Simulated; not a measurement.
# The crystal structure of Si₃Cl₈

Si₃Cl₈ (space group F4̄3c, No. 219), with a = 18.005 Å. The picture shows the structure after relaxing cell and atoms with PBEsol.

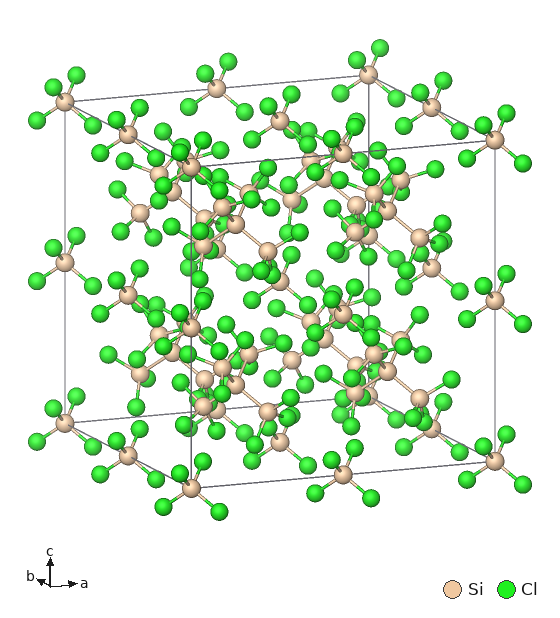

The frame is the conventional cell. Atoms beyond the cell are drawn where they complete the neighbours of those inside.

Of the 48 Si atoms in the cell, 8 have four Cl neighbours, 2.03 Å away, at the corners of a regular tetrahedron. 32 have three Cl and one Si neighbours, three at 2.04 Å and one at 2.34 Å, at the corners of a distorted tetrahedron. The other 8 have four Si neighbours, 2.34 Å away, at the corners of a regular tetrahedron. Each Cl is bound to one Si. The bonds drawn end within small groups of atoms, which aren't bound to one another.

With 16 formula units in a cell of 5837.1 Å³ the density is 1.67 g/cm³. The run says nothing on whether this crystal structure is the stable one.

Run time: 2.4 min on 4 threads of Intel Xeon Platinum 8488C (Sapphire Rapids), shared host (cell relaxation, PBEsol, Si3Cl8, 44 atoms, k-mesh 3×3×3, cutoff 420 eV).
